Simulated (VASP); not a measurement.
## Single-point calculation, with input and output: La3AlC

The run: single-point calculation of La3AlC (P1, 5 atoms in the cell). Method and program: Kohn-Sham DFT of a periodic cell, PBE, VASP PAW PBE potentials, hard, no spin polarisation (VASP 6.6.1).

The structure derives from a Materials Project entry. It belongs to a series of runs on one base structure; here: grid = ENCUT=600 k=3x3x3 ISMEAR=0 SIGMA=0.05 PREC=Accurate EDIFF=1e-06 LREAL=False ADDGRID=False LASPH=True; atoms moved at random by about 0.1 A.

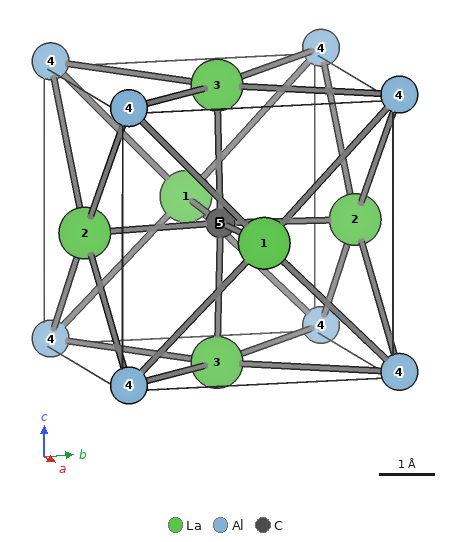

*The structure (ball-and-stick view of the cell of the calculation, seen slightly off an axis; atoms are numbered from 1 in the order of the input).*

INCAR
```
SYSTEM = La3AlC
PREC = Accurate
ENCUT = 600
EDIFF = 1E-6
ISMEAR = 0
SIGMA = 0.05
LREAL = .False.
LASPH = .True.
NELM = 100
ALGO = Normal
ISIF = 2
LWAVE = .False.
LCHARG = .False.
GGA = PE
NBANDS = 28
ADDGRID = .False.
```

KPOINTS
```
regular mesh
0
Gamma
  3 3 3
  0 0 0
```

POSCAR
```
La3AlC
1.0
    5.2051310000      0.0000000000      0.0000000000
    0.0000000000      5.2051310000      0.0000000000
    0.0000000000      0.0000000000      5.2051310000
La Al C
3 1 1
Direct
    0.0080430000      0.5215460000      0.5096160000
    0.5021190000      0.0046480000      0.4861680000
    0.4961030000      0.4953440000     -0.0054830000
   -0.0109900000      0.0269020000      0.0179130000
    0.5215910000      0.5007240000      0.5016770000
```

Machine: 1 thread of Intel Xeon @ 2.50GHz (Skylake/Cascade Lake), 128 GiB of memory available, shared host.

Command:
```bash
cat potpaw_PBE.64/La/POTCAR potpaw_PBE.64/Al/POTCAR potpaw_PBE.64/C_h/POTCAR > POTCAR
mpirun -np 1 vasp_std > vasp.out
```

OSZICAR
```
N       E                     dE             d eps       ncg     rms          rms(c)
DAV:   1     0.496616288620E+03    0.49662E+03   -0.15119E+04   784   0.208E+03
DAV:   2     0.793716234883E+02   -0.41724E+03   -0.40754E+03  1200   0.372E+02
DAV:   3    -0.182651542622E+02   -0.97637E+02   -0.96117E+02  1272   0.205E+02
DAV:   4    -0.320776520445E+02   -0.13812E+02   -0.13646E+02  1544   0.845E+01
DAV:   5    -0.333396505243E+02   -0.12620E+01   -0.12575E+01  1560   0.275E+01    0.106E+01
DAV:   6    -0.289021002151E+02    0.44376E+01   -0.45417E+01  1392   0.258E+01    0.593E+00
DAV:   7    -0.285566262306E+02    0.34547E+00   -0.73937E+00  1528   0.164E+01    0.227E+00
DAV:   8    -0.285517315825E+02    0.48946E-02   -0.55325E-01  1440   0.505E+00    0.863E-01
DAV:   9    -0.285543470678E+02   -0.26155E-02   -0.56277E-02  1560   0.182E+00    0.358E-01
DAV:  10    -0.285537210213E+02    0.62605E-03   -0.80251E-03  1560   0.649E-01    0.129E-01
DAV:  11    -0.285534403806E+02    0.28064E-03   -0.14613E-03  1512   0.292E-01    0.420E-02
DAV:  12    -0.285534496024E+02   -0.92218E-05   -0.15982E-04  1560   0.958E-02    0.147E-02
DAV:  13    -0.285534522652E+02   -0.26628E-05   -0.14626E-05  1360   0.377E-02    0.475E-03
DAV:  14    -0.285534525414E+02   -0.27618E-06   -0.13715E-06   888   0.136E-02
   1 F= -.28553453E+02 E0= -.28551541E+02  d E =-.382228E-02
```

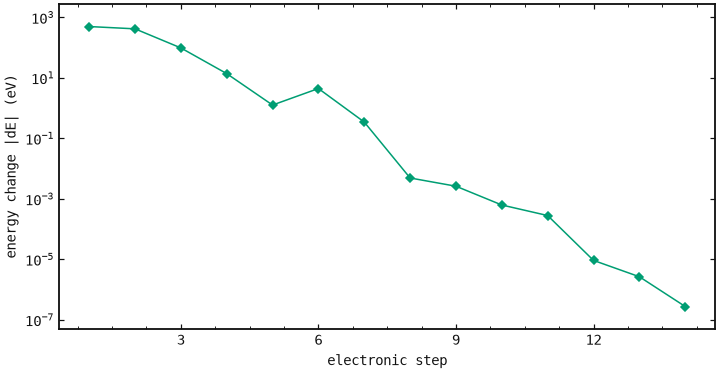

*Convergence of the self-consistent field: energy change |dE| against the electronic step.*

It takes 14 electronic steps. The density is held fixed in the first few steps, and dE rises again when its update begins.

Parts of OUTCAR
```
SYSTEM = La3AlC
   PREC = Accurate
   ENCUT = 600
   EDIFF = 1E-6
   ISMEAR = 0
   LREAL = .False.
   LASPH = .True.
   NELM = 100
   ISIF = 2
   GGA = PE

 Found     14 irreducible k-points:

 Following reciprocal coordinates:
            Coordinates               Weight
  0.000000  0.000000  0.000000      1.000000
  0.333333  0.000000  0.000000      2.000000
  0.000000  0.333333  0.000000      2.000000
  0.000000  0.000000  0.333333      2.000000
  0.333333  0.333333  0.000000      2.000000
  0.000000  0.333333  0.333333      2.000000
   k-points           NKPTS =     14   k-points in BZ     NKDIM =     14   number of bands    NBANDS=     28
   number of dos      NEDOS =    301   number of ions     NIONS =      5
   total plane-waves  NPLWV =  74088
   dimension x,y,z NGX =    42 NGY =   42 NGZ =   42
   dimension x,y,z NGXF=    84 NGYF=   84 NGZF=   84
   ions per type =               3   1   1
   NGX,Y,Z   is equivalent  to a cutoff of  13.41, 13.41, 13.41 a.u.
   NGXF,Y,Z  is equivalent  to a cutoff of  26.83, 26.83, 26.83 a.u.
 SYSTEM =  La3AlC
   PREC   = accura    normal or accurate (medium, high low for compatibility)
   ISTART =      0    job   : 0-new  1-cont  2-samecut
   ICHARG =      2    charge: 1-file 2-atom 10-const
   ISPIN  =      1    spin polarized calculation?
   LNONCOLLINEAR =      F non collinear calculations
   LSORBIT =      F    spin-orbit coupling
   LASPH  =      T    aspherical Exc in radial PAW
   ENCUT  =  600.0 eV  44.10 Ry    6.64 a.u.  10.40 10.40 10.40*2*pi/ulx,y,z
   NELM   =    100;   NELMIN=  2; NELMDL= -5     # of ELM steps
   EDIFF  = 0.1E-05   stopping-criterion for ELM
   LREAL  =      F    real-space projection
   EDIFFG = 0.1E-04   stopping-criterion for IOM
   NSW    =      0    number of steps for IOM
   IBRION =     -1    ionic relax: 0-MD 1-quasi-New 2-CG
   NFREE  =      0    steps in history (QN), initial steepest desc. (CG)
   ISIF   =      2    stress and relaxation
   ISYM   =      2    0-nonsym 1-usesym 2-fastsym
   POTIM  = 0.5000    time-step for ionic-motion
   TEBEG  =    0.0;   TEEND  =   0.0 temperature during run
   PSTRESS=    0.0 pullay stress
   NELECT =      40.0000    total number of electrons
   NUPDOWN=      -1.0000    fix difference up-down
   EMIN   =  10.00;   EMAX   =-10.00  energy-range for DOS
   EFERMI =   0.00;   METHOD = LEGACY
   ISMEAR =     0;   SIGMA  =   0.05  broadening in eV -4-tet -1-fermi 0-gaus
   EFERMI_NEDOS =   21; number of points for ismear=-14 and -15
   IALGO  =     38    algorithm
   IMIX   =      4    mixing-type and parameters
     AMIX     =   0.40;   BMIX     =  1.00
     AMIX_MAG =   1.60;   BMIX_MAG =  1.00
  volume/ion in A,a.u.               =      28.20       190.34
  Fermi-wavevector in a.u.,A,eV,Ry     =   1.075631  2.032647 15.741686  1.156981
  Thomas-Fermi vector in A             =   2.211493
   LORBIT       =      0    0 simple, 1 ext, 2 COOP (PROOUT), +10 PAW based schemes
   GGA     = PE    functional components
   LHFCALC =     F    Hartree Fock is set to
   AEXX    =    0.0000 exact exchange contribution
   IVDW    =     0    specifies the selected vdW correction
   LEPSILON=     F    determine dielectric tensor
   LRPA    =     F    only Hartree local field effects (RPA)
 non-spin polarized calculation
 Gauss-broadening in eV      SIGMA  =   0.05
  energy-cutoff  :      600.00
  volume of cell :      141.02
 maximum number of plane-waves:      4729
 NGX is ok and might be reduce to    42
   NGX = 21   NGY = 21   NGZ = 21

 number of electron      39.9999999 magnetization

 Free energy of the ion-electron system (eV)
  ---------------------------------------------------
  ext. energy  EPLUGINS =         0.00000000
  ---------------------------------------------------
  free energy    TOTEN  =       -28.55345254 eV

  energy without entropy =      -28.54963026  energy(sigma->0) =      -28.55154140

 E-fermi :   6.9320     XC(G=0):  -9.5617     alpha+bet :-14.5734

 val. band max:        6.8655566728   @ k =   0.3333   0.0000   0.0000
 cond. band min:       6.9470884966   @ k =   0.3333   0.0000   0.0000
 fundamental gap:      0.0815318237
 Fermi energy:         6.9320200923

 k-point     1 :       0.0000    0.0000    0.0000
  band No.  band energies     occupation
      1     -25.5272      2.00000
      2     -25.2765      2.00000
      3     -25.2667      2.00000
      4      -9.7948      2.00000
      5      -9.7734      2.00000
      6      -9.7673      2.00000
      7      -9.0618      2.00000
      8      -9.0570      2.00000
      9      -9.0479      2.00000
     10      -8.6740      2.00000
     11      -8.6676      2.00000
     12      -8.6629      2.00000
     13      -2.5867      2.00000
     14       2.0687      2.00000
     15       6.2493      2.00000
     16       6.3009      2.00000
     17       6.3283      2.00000
     18       6.3499      2.00000
     19       6.4355      2.00000
     20       6.9522      0.56821
     21       7.0776      0.00004
     22       7.1206      0.00000
     23       7.9643      0.00000
     24       7.9667      0.00000
     25       8.0087      0.00000
     26       8.9208      0.00000
     27       9.2657      0.00000
     28       9.2763      0.00000

 k-point     2 :       0.3333    0.0000    0.0000
  band No.  band energies     occupation
      1     -25.4727      2.00000
      2     -25.3322      2.00000
      3     -25.2659      2.00000
      4      -9.6855      2.00000
      5      -9.6325      2.00000
      6      -9.5697      2.00000
      7      -9.1789      2.00000
      8      -9.1310      2.00000
      9      -9.0527      2.00000
     10      -9.0296      2.00000
     11      -8.7520      2.00000
     12      -8.7462      2.00000
     13      -1.8822      2.00000
     14       2.6857      2.00000
     15       5.2444      2.00000
     16       5.3947      2.00000
     17       6.2702      2.00000
     18       6.3470      2.00000
     19       6.7217      2.00000
     20       6.8656      1.93987
     21       6.9471      0.66996
     22       7.2073      0.00000
     23       8.0951      0.00000
     24       8.3655      0.00000
     25       8.3757      0.00000
     26       8.4541      0.00000
     27       9.1648      0.00000
     28       9.2020      0.00000

 k-point     3 :       0.0000    0.3333    0.0000
  band No.  band energies     occupation
      1     -25.4755      2.00000
      2     -25.3258      2.00000
      3     -25.2695      2.00000
      4      -9.6626      2.00000
      5      -9.6411      2.00000
      6      -9.5806      2.00000
      7      -9.1466      2.00000
      8      -9.1271      2.00000
      9      -9.0693      2.00000
     10      -9.0393      2.00000
     11      -8.7603      2.00000
     12      -8.7543      2.00000
     13      -1.8802      2.00000
     14       2.6859      2.00000
     15       5.2502      2.00000
     16       5.3775      2.00000
     17       6.3010      2.00000
     18       6.3876      2.00000
     19       6.6090      2.00000
     20       6.8277      1.99682
     21       6.9914      0.09299
     22       7.2737      0.00000
     23       8.1190      0.00000
     24       8.2964      0.00000
     25       8.3796      0.00000
     26       8.4970      0.00000
     27       9.1896      0.00000
     28       9.2144      0.00000

 k-point     4 :       0.0000    0.0000    0.3333
  band No.  band energies     occupation
      1     -25.4755      2.00000
      2     -25.3248      2.00000
      3     -25.2705      2.00000
      4      -9.6635      2.00000
      5      -9.6491      2.00000
      6      -9.5745      2.00000
      7      -9.1600      2.00000
      8      -9.1199      2.00000
      9      -9.0602      2.00000
     10      -9.0373      2.00000
     11      -8.7592      2.00000
     12      -8.7566      2.00000
     13      -1.8821      2.00000
     14       2.6854      2.00000
     15       5.2558      2.00000
     16       5.3789      2.00000
     17       6.2799      2.00000
     18       6.3997      2.00000
     19       6.6114      2.00000
     20       6.8005      1.99980
     21       7.0163      0.01719
     22       7.2769      0.00000
     23       8.1209      0.00000
     24       8.2935      0.00000
     25       8.3859      0.00000
     26       8.4957      0.00000
     27       9.1652      0.00000
     28       9.2040      0.00000

 k-point     5 :       0.3333    0.3333    0.0000
  band No.  band energies     occupation
      1     -25.4300      2.00000
      2     -25.3387      2.00000
      3     -25.3010      2.00000
      4      -9.9029      2.00000
      5      -9.5343      2.00000
      6      -9.4898      2.00000
      7      -9.2947      2.00000
      8      -9.1711      2.00000
      9      -9.0996      2.00000
     10      -8.9179      2.00000
     11      -8.8406      2.00000
     12      -8.6426      2.00000
     13      -1.2630      2.00000
     14       3.0222      2.00000
     15       4.7628      2.00000
     16       5.0506      2.00000
     17       5.8341      2.00000
     18       6.0709      2.00000
     19       6.1189      2.00000
     20       6.3572      2.00000
     21       7.5410      0.00000
     22       7.6475      0.00000
     23       8.1379      0.00000
     24       8.4952      0.00000
     25       8.8888      0.00000
     26       9.0485      0.00000
     27       9.1156      0.00000
     28       9.2263      0.00000

 k-point     6 :       0.0000    0.3333    0.3333
  band No.  band energies     occupation
      1     -25.4338      2.00000
      2     -25.3292      2.00000
      3     -25.3068      2.00000
      4      -9.9000      2.00000
      5      -9.5112      2.00000
      6      -9.5058      2.00000
      7      -9.3056      2.00000
      8      -9.1515      2.00000
      9      -9.1293      2.00000
     10      -8.9202      2.00000
     11      -8.8310      2.00000
     12      -8.6388      2.00000
     13      -1.2660      2.00000
     14       3.0181      2.00000
     15       4.8569      2.00000
     16       4.9496      2.00000
     17       5.8304      2.00000
     18       6.0876      2.00000
     19       6.0945      2.00000
     20       6.3664      2.00000
     21       7.5547      0.00000
     22       7.6686      0.00000
     23       8.1138      0.00000
     24       8.5095      0.00000
     25       8.9260      0.00000
     26       9.0174      0.00000
     27       9.1441      0.00000
     28       9.1880      0.00000

 [... further k-points ...]

------------------------ aborting loop because EDIFF is reached ----------------------------------------

  FORCE on cell =-STRESS in cart. coord.  units (eV):
  Direction    XX          YY          ZZ          XY          YZ          ZX
  --------------------------------------------------------------------------------------
  -------------------------------------------------------------------------------------
  Total       -0.7140877     -1.0358314     -1.0000733     -0.1408956     -0.0724518     -0.1551452
  in kB       -8.1127327    -11.7680545    -11.3618072     -1.6007118     -0.8231232     -1.7626012
  external PRESSURE =     -10.4141981 kB  Pullay stress =       0.0000000 kB

 VOLUME and BASIS-vectors are now :
 -----------------------------------------------------------------------------
  energy-cutoff  :      600.00
  volume of cell :      141.02
      direct lattice vectors                 reciprocal lattice vectors
     5.205131000  0.000000000  0.000000000     0.192118123  0.000000000  0.000000000
     0.000000000  5.205131000  0.000000000     0.000000000  0.192118123  0.000000000
     0.000000000  0.000000000  5.205131000     0.000000000  0.000000000  0.192118123

 POSITION                                       TOTAL-FORCE (eV/Angst)
 -----------------------------------------------------------------------------------
      0.04186      2.71472      2.65262        -0.418464      0.111261      0.076849
      2.61360      0.02419      2.53057         0.061494      0.224643     -0.090856
      2.58228      2.57833      5.17659         0.023060     -0.089666      0.150172
      5.14793      0.14003      0.09324         0.080145     -0.150766     -0.170501
      2.71495      2.60633      2.61129         0.253765     -0.095472      0.034336
 -----------------------------------------------------------------------------------
    total drift:                               -0.001839      0.000000     -0.001785

  FREE ENERGIE OF THE ION-ELECTRON SYSTEM (eV)
  ---------------------------------------------------
  free  energy   TOTEN  =       -28.5534525414 eV

  energy  without entropy=      -28.5496302637  energy(sigma->0) =      -28.55154140
```

CONTCAR
```
La3AlC
   1.00000000000000
     5.2051309999999997    0.0000000000000000    0.0000000000000000
     0.0000000000000000    5.2051309999999997    0.0000000000000000
     0.0000000000000000    0.0000000000000000    5.2051309999999997
  La              Al              C
     3     1     1
Direct
     0.0080430000000007    0.5215460000000007    0.5096160000000012
     0.5021190000000004    0.0046480000000031    0.4861679999999993
     0.4961029999999980    0.4953440000000029    0.9945170000000019
     0.9890100000000004    0.0269019999999998    0.0179130000000001
     0.5215910000000008    0.5007239999999982    0.5016770000000008

  0.00000000E+00  0.00000000E+00  0.00000000E+00
  0.00000000E+00  0.00000000E+00  0.00000000E+00
  0.00000000E+00  0.00000000E+00  0.00000000E+00
  0.00000000E+00  0.00000000E+00  0.00000000E+00
  0.00000000E+00  0.00000000E+00  0.00000000E+00
```

Summary

```tsv
quantity	value
outcome	converged
space group (tolerance 0.01 Å)	P1 (1)
electrons treated	40
free energy	−28.5535 eV
Fermi energy	6.932 eV
gap on the k-point mesh	none (metallic)
pressure	−1.04 GPa
largest force (length of the vector)	0.440 eV/Å
wall time	2 min
peak memory	0.3 GiB
```

Settings chosen away from the usual ones: grid = ENCUT=600 k=3x3x3 ISMEAR=0 SIGMA=0.05 PREC=Accurate EDIFF=1e-06 LREAL=False ADDGRID=False LASPH=True; atoms moved at random by about 0.1 A. The settings depart from the standard set-up of this series, which can bear on the numbers.
